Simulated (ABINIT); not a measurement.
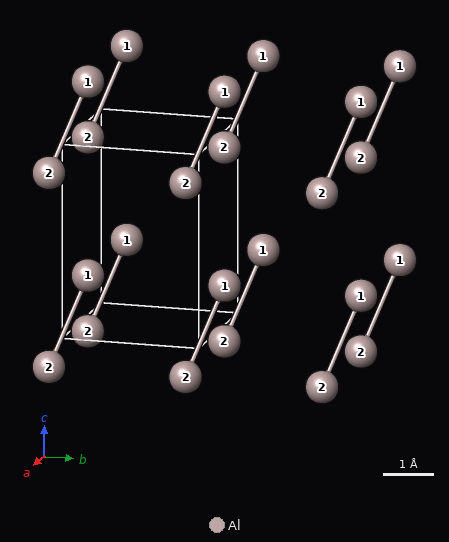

Figure 1. The structure (ball-and-stick view of the cell of the calculation, repeated 2 × 3 × 2, seen slightly off an axis; atoms are numbered from 1 in the order of the input). An atom can appear more than once, as a periodic image.

**Single-point calculation, with input and output: Al**

The run: single-point calculation of Al (P-1, 2 atoms in the cell). Method and program: Kohn-Sham DFT of a periodic cell, PBEsol, JTH PAW PBE v2.0, no spin polarisation (ABINIT 10.8.3).

The structure derives from an entry of the Crystallography Open Database.

The input
```
pp_dirpath "./"
pseudos "Al.GGA_PBE-JTH.xml"

acell 5.4090386113 5.4090386113 7.6495357634
rprim
     0.0000000000    -0.7071067812    -0.7071067812
     0.0000000000     0.7071067812    -0.7071067812
     1.0000000000     0.0000000000     0.0000000000
ntypat 1
znucl 13
natom 2
typat 1 1
xred
     0.6443680000     0.3720330000     0.4619630000
     0.8847200000     0.1547940000     0.0234970000
chkprim 0
chksymtnons 0
tolsym 1.0e-6

ecut 11.0
pawecutdg 22.0
pawxcdev 0

kptopt 1
ngkpt 7 7 5
nshiftk 1
shiftk 0.0 0.0 0.0

ixc -116133

nband 7
occopt 3
tsmear 0.05 eV

nstep 100
tolvrs 1.0e-9

iomode 3
prtwf 0
prteig 0
prtebands 0
enunit 1
prtden 1
prtvha 1
prtvclmb 1
prtpot 1
```

Run as:
```bash
abinit run.abi > log 2>&1
```

Output
```
.Version 10.8.3 of ABINIT
 Symmetries : space group P-1 (#  2); Bravais aP (primitive triclinic)
================================================================================
 Values of the parameters that define the memory need of the present run
     intxc =       0    ionmov =       0      iscf =      17    lmnmax =       8
     lnmax =       4     mgfft =      24  mpssoang =       2    mqgrid =    3001
     natom =       2  nloc_mem =       2    nspden =       1   nspinor =       1
    nsppol =       1      nsym =       2    n1xccc =       1    ntypat =       1
    occopt =       3   xclevel =       2
       mpw =         400          nfft =        7776          nkpt =         123
 PAW method is used; the additional fine FFT grid is defined by:
   mgfftf=        36    nfftf =     20736
================================================================================
================================================================================

--------------------------------------------------------------------------------
------------- Echo of variables that govern the present computation ------------
--------------------------------------------------------------------------------
 -outvars: echo values of preprocessed input variables --------
            acell      5.4090386113E+00  5.4090386113E+00  7.6495357634E+00 Bohr
              amu      2.69815390E+01
          chkprim           0
      chksymtnons           0
             ecut      1.10000000E+01 Hartree
           enunit           1
                       outvar_i_n : Printing only first  50 k-points.
              ixc     -116133
                       outvar_i_n : Printing only first  50 k-points.
         kptrlatt        7    0    0      0    7    0      0    0    5
          kptrlen      3.78632703E+01
            natom           2
            nband           7
            ngfft          18      18      24
          ngfftdg          24      24      36
             nkpt         123
            nstep         100
             nsym           2
           ntypat           1
                       prtocc : prtvol=0, do not print more k-points.
           occopt           3
        pawecutdg      2.20000000E+01 Hartree
         pawxcdev           0
        prtebands           0
           prteig           0
           prtpot           1
         prtvclmb           1
           prtvha           1
            prtwf           0
            rprim      0.0000000000E+00 -7.0710678120E-01 -7.0710678120E-01
                       0.0000000000E+00  7.0710678120E-01 -7.0710678120E-01
                       1.0000000000E+00  0.0000000000E+00  0.0000000000E+00
          spgroup           2
           tolsym      1.00000000E-06
           tolvrs      1.00000000E-09
           tsmear      1.83746611E-03 Hartree
            typat      1  1
           useylm           1
                       outvars : Printing only first  50 k-points.
           xangst      1.8700077442E+00 -5.5120059294E-01 -2.0571752946E+00
                       9.5114916055E-02 -1.4773556245E+00 -2.1039555443E+00
            xcart      3.5338024899E+00 -1.0416181611E+00 -3.8874978999E+00
                       1.7974114183E-01 -2.7917975209E+00 -3.9758997599E+00
             xred      6.4436800000E-01  3.7203300000E-01  4.6196300000E-01
                       8.8472000000E-01  1.5479400000E-01  2.3497000000E-02
            znucl       13.00000

================================================================================

 chkinp: Checking input parameters for consistency.

================================================================================
== DATASET  1 ==================================================================

--- !DatasetInfo
iteration_state: {dtset: 1, }
dimensions: {natom: 2, nkpt: 123, mband: 7, nsppol: 1, nspinor: 1, nspden: 1, mpw: 400, }
cutoff_energies: {ecut:  11.0, pawecutdg:  22.0, }
electrons: {nelect:   6.00000000E+00, charge:   0.00000000E+00, occopt:   3.00000000E+00, tsmear:   1.83746611E-03, }
meta: {optdriver: 0, ionmov: 0, optcell: 0, iscf: 17, paral_kgb: 0, }
...

 Real(R)+Recip(G) space primitive vectors, cartesian coordinates (Bohr,Bohr^-1):
 R(1)=  0.0000000 -3.8247679 -3.8247679  G(1)=  0.0000000 -0.1307269 -0.1307269
 R(2)=  0.0000000  3.8247679 -3.8247679  G(2)=  0.0000000  0.1307269 -0.1307269
 R(3)=  7.6495358  0.0000000  0.0000000  G(3)=  0.1307269  0.0000000  0.0000000
 Unit cell volume ucvol=  2.2380781E+02 bohr^3
 Angles (23,13,12)=  9.00000000E+01  9.00000000E+01  9.00000000E+01 degrees

 Coarse grid specifications (used for wave-functions):

 getcut: wavevector=  0.0000  0.0000  0.0000  ngfft=  18  18  24
         ecut(hartree)=     11.000   => boxcut(ratio)=   2.10143

 Fine grid specifications (used for densities):

 getcut: wavevector=  0.0000  0.0000  0.0000  ngfft=  24  24  36
         ecut(hartree)=     22.000   => boxcut(ratio)=   2.10143

--- Pseudopotential description ------------------------------------------------
- pspini: atom type   1  psp file is ./Al.GGA_PBE-JTH.xml
 Pseudopotential format is: paw10
 basis_size (lnmax)=  4 (lmn_size=  8), orbitals=   0   0   1   1
 Spheres core radius: rc_sph= 1.90363307
 Shapefunction is SIN type: shapef(r)=[sin(pi*r/rshp)/(pi*r/rshp)]**2
 Radius for shape functions =  1.60786206
 Compensation charge density is not taken into account in XC energy/potential

  -4.38254845E+01                                ecore*ucvol(ha*bohr**3)
--------------------------------------------------------------------------------

================================================================================

--- !BeginCycle
iteration_state: {dtset: 1, }
solver: {iscf: 17, nstep: 100, nline: 4, wfoptalg: 10, }
tolerances: {tolvrs: 1.00E-09, }
...

     iter   Etot(hartree)      deltaE(h)  residm     nres2
 ETOT  1  -4.1167355393774    -4.117E+00 1.282E-01 5.732E-01
 ETOT  2  -4.1253214545614    -8.586E-03 5.077E-03 7.239E-02
 ETOT  3  -4.1246377569468     6.837E-04 8.079E-04 1.148E-03
 ETOT  4  -4.1246368214604     9.355E-07 5.739E-04 1.695E-04
 ETOT  5  -4.1246360301330     7.913E-07 4.731E-04 1.678E-05
 ETOT  6  -4.1246358040727     2.261E-07 1.582E-04 5.104E-07
 ETOT  7  -4.1246358094759    -5.403E-09 6.682E-05 1.742E-08
 ETOT  8  -4.1246358093438     1.321E-10 2.662E-05 1.944E-09
 ETOT  9  -4.1246358093369     6.857E-12 8.033E-06 6.542E-11

 At SCF step    9       nres2   =  6.54E-11 < tolvrs=  1.00E-09 =>converged.

 Cartesian components of stress tensor (hartree/bohr^3)
  sigma(1 1)= -2.19541642E-03  sigma(3 2)= -2.49005426E-05
  sigma(2 2)= -6.11491162E-04  sigma(3 1)= -3.31913714E-05
  sigma(3 3)=  1.78229804E-04  sigma(2 1)= -8.91570317E-04

--- !ResultsGS
iteration_state: {dtset: 1, }
comment   : Summary of ground state results
lattice_vectors:
- [  0.0000000,  -3.8247679,  -3.8247679, ]
- [  0.0000000,   3.8247679,  -3.8247679, ]
- [  7.6495358,   0.0000000,   0.0000000, ]
lattice_lengths: [   5.40904,    5.40904,    7.64954, ]
lattice_angles: [ 90.000,  90.000,  90.000, ] # degrees, (23, 13, 12)
lattice_volume:   2.2380781E+02
convergence: {deltae:  6.857E-12, res2:  6.542E-11, residm:  8.033E-06, diffor: null, }
etotal    :  -4.12463581E+00
entropy   :   0.00000000E+00
fermie    :   3.05000456E-01
cartesian_stress_tensor: # hartree/bohr^3
- [ -2.19541642E-03,  -8.91570317E-04,  -3.31913714E-05, ]
- [ -8.91570317E-04,  -6.11491162E-04,  -2.49005426E-05, ]
- [ -3.31913714E-05,  -2.49005426E-05,   1.78229804E-04, ]
pressure_GPa:   2.5779E+01
xred      :
- [  6.4437E-01,   3.7203E-01,   4.6196E-01, Al]
- [  8.8472E-01,   1.5479E-01,   2.3497E-02, Al]
cartesian_forces: # hartree/bohr
- [  1.16941970E-01,   8.49077925E-02,   3.12875272E-03, ]
- [ -1.16941970E-01,  -8.49077925E-02,  -3.12875272E-03, ]
force_length_stats: {min:   1.44549461E-01, max:   1.44549461E-01, mean:   1.44549461E-01, }
...

 Integrated electronic density in atomic spheres:
 ------------------------------------------------
 Atom  Sphere_radius  Integrated_density
    1        1.90363          0.87070921
    2        1.90363          0.87024426

================================================================================

 ----iterations are completed or convergence reached----

 Mean square residual over all n,k,spin=   27.499E-09; max=  80.327E-07
 reduced coordinates (array xred) for    2 atoms
       0.644368000000      0.372033000000      0.461963000000
       0.884720000000      0.154794000000      0.023497000000
 rms dE/dt=  5.8064E-01; max dE/dt=  8.9455E-01; dE/dt below (all hartree)
    1       0.336719350445     -0.312785844643     -0.894551780442
    2      -0.336719350445      0.312785844643      0.894551780442

 cartesian coordinates (angstrom) at end:
    1      1.87000774420155    -0.55120059294087    -2.05717529463968
    2      0.09511491605497    -1.47735562451745    -2.10395554434920

 cartesian forces (hartree/bohr) at end:
    1      0.11694196982806     0.08490779246695     0.00312875271680
    2     -0.11694196982806    -0.08490779246695    -0.00312875271680
 frms,max,avg= 8.3455670E-02 1.1694197E-01   0.000E+00  0.000E+00  0.000E+00 h/b

 cartesian forces (eV/Angstrom) at end:
    1      6.01339786739086     4.36613423646225     0.16088693342928
    2     -6.01339786739086    -4.36613423646225    -0.16088693342928
 frms,max,avg= 4.2914631E+00 6.0133979E+00   0.000E+00  0.000E+00  0.000E+00 e/A
 length scales=  5.409038611300  5.409038611300  7.649535763400 bohr
              =  2.862339964053  2.862339964053  4.047959997233 angstroms
 Fermi (or HOMO) energy (eV) =   8.29949   Average Vxc (eV)=  -9.78891
 Eigenvalues (   eV  ) for nkpt= 123  k points:
 kpt#   1, nband=  7, wtk=  0.00408, kpt=  0.0000  0.0000  0.0000 (reduced coord)
  -2.58491    5.45298    7.04902   13.80100   13.96313   14.92613   15.02607
 prteigrs : prtvol=0 or 1, do not print more k-points.

--- !EnergyTerms
iteration_state     : {dtset: 1, }
comment             : Components of total free energy in Hartree
kinetic             :  1.75287182645051E+00
hartree             :  8.04736724129183E-02
xc                  : -2.17822183421346E+00
Ewald energy        : -5.17700628167746E+00
psp_core            : -1.95817491785631E-01
local_psp           :  1.41231815380121E-01
PAW spherical_terms :  1.45203550187533E+00
internal            : -4.12443279155768E+00
'-kT*entropy'       : -1.98614369184269E-04
total_energy        : -4.12463140592686E+00
total_energy_eV     : -1.12236938308980E+02
...

--- !EnergyTermsDC
iteration_state     : {dtset: 1, }
comment             : '"Double-counting" decomposition of free energy'
band_energy         :  8.89690828739074E-01
Ewald energy        : -5.17700628167746E+00
psp_core            : -1.95817491785631E-01
xc_dc               : -3.50155999423807E-03
PAW spherical_terms :  3.62197309750529E-01
internal            : -4.12443719496773E+00
'-kT*entropy'       : -1.98614369184269E-04
total_energy_dc     : -4.12463580933691E+00
total_energy_dc_eV  : -1.12237058131871E+02
...

--- !EnergyTermsWithPAWCore
iteration_state     : {dtset: 1, }
comment             : 'Components of total free energy, including PAW core contributions'
Total energy        : -4.84608524503846E+02
Total energy DC     : -4.84608528907256E+02
Total energy (eV)   : -1.31868697383691E+04
Total energy DC (eV): -1.31868698581920E+04
...

 Cartesian components of stress tensor (hartree/bohr^3)
  sigma(1 1)= -2.19541642E-03  sigma(3 2)= -2.49005426E-05
  sigma(2 2)= -6.11491162E-04  sigma(3 1)= -3.31913714E-05
  sigma(3 3)=  1.78229804E-04  sigma(2 1)= -8.91570317E-04

-Cartesian components of stress tensor (GPa)         [Pressure=  2.5779E+01 GPa]
- sigma(1 1)= -6.45913810E+01  sigma(3 2)= -7.32599257E-01
- sigma(2 2)= -1.79906911E+01  sigma(3 1)= -9.76523860E-01
- sigma(3 3)=  5.24370188E+00  sigma(2 1)= -2.62309044E+01

== END DATASET(S) ==============================================================
================================================================================

 -outvars: echo values of variables after computation  --------
            acell      5.4090386113E+00  5.4090386113E+00  7.6495357634E+00 Bohr
           etotal     -4.1246358093E+00
            fcart      1.1694196983E-01  8.4907792467E-02  3.1287527168E-03
                      -1.1694196983E-01 -8.4907792467E-02 -3.1287527168E-03
            rprim      0.0000000000E+00 -7.0710678120E-01 -7.0710678120E-01
                       0.0000000000E+00  7.0710678120E-01 -7.0710678120E-01
                       1.0000000000E+00  0.0000000000E+00  0.0000000000E+00
           strten     -2.1954164180E-03 -6.1149116210E-04  1.7822980442E-04
                      -2.4900542622E-05 -3.3191371355E-05 -8.9157031724E-04
           xangst      1.8700077442E+00 -5.5120059294E-01 -2.0571752946E+00
                       9.5114916055E-02 -1.4773556245E+00 -2.1039555443E+00
             xred      6.4436800000E-01  3.7203300000E-01  4.6196300000E-01
                       8.8472000000E-01  1.5479400000E-01  2.3497000000E-02
 Calculation completed.
```

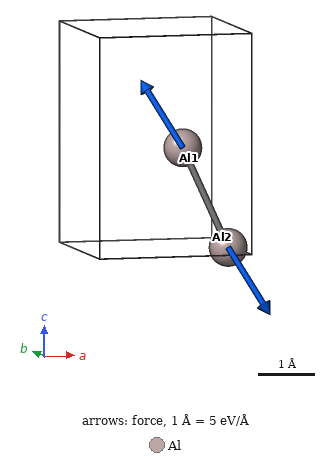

Figure 2. Forces on the atoms as blue arrows (ball-and-stick view of the cell of the calculation, seen slightly off an axis; atoms are numbered from 1 in the order of the input). The largest act on Al1, Al2 (7.43 eV/Å). The geometry is not a stationary point of this energy.

Key numbers

```csv
quantity,value
outcome,converged
space group (tolerance 0.01 Å),P-1 (2)
electrons treated,6
free energy,−112.2371 eV
Fermi energy,8.299 eV
gap on the k-point mesh,none (metallic)
pressure,25.78 GPa
largest force (length of the vector),7.433 eV/Å
hardware,"1 thread of AMD EPYC (Zen 5), 32 GiB of memory available, shared host"
wall time,7.9 s
peak memory,0.09 GiB
```
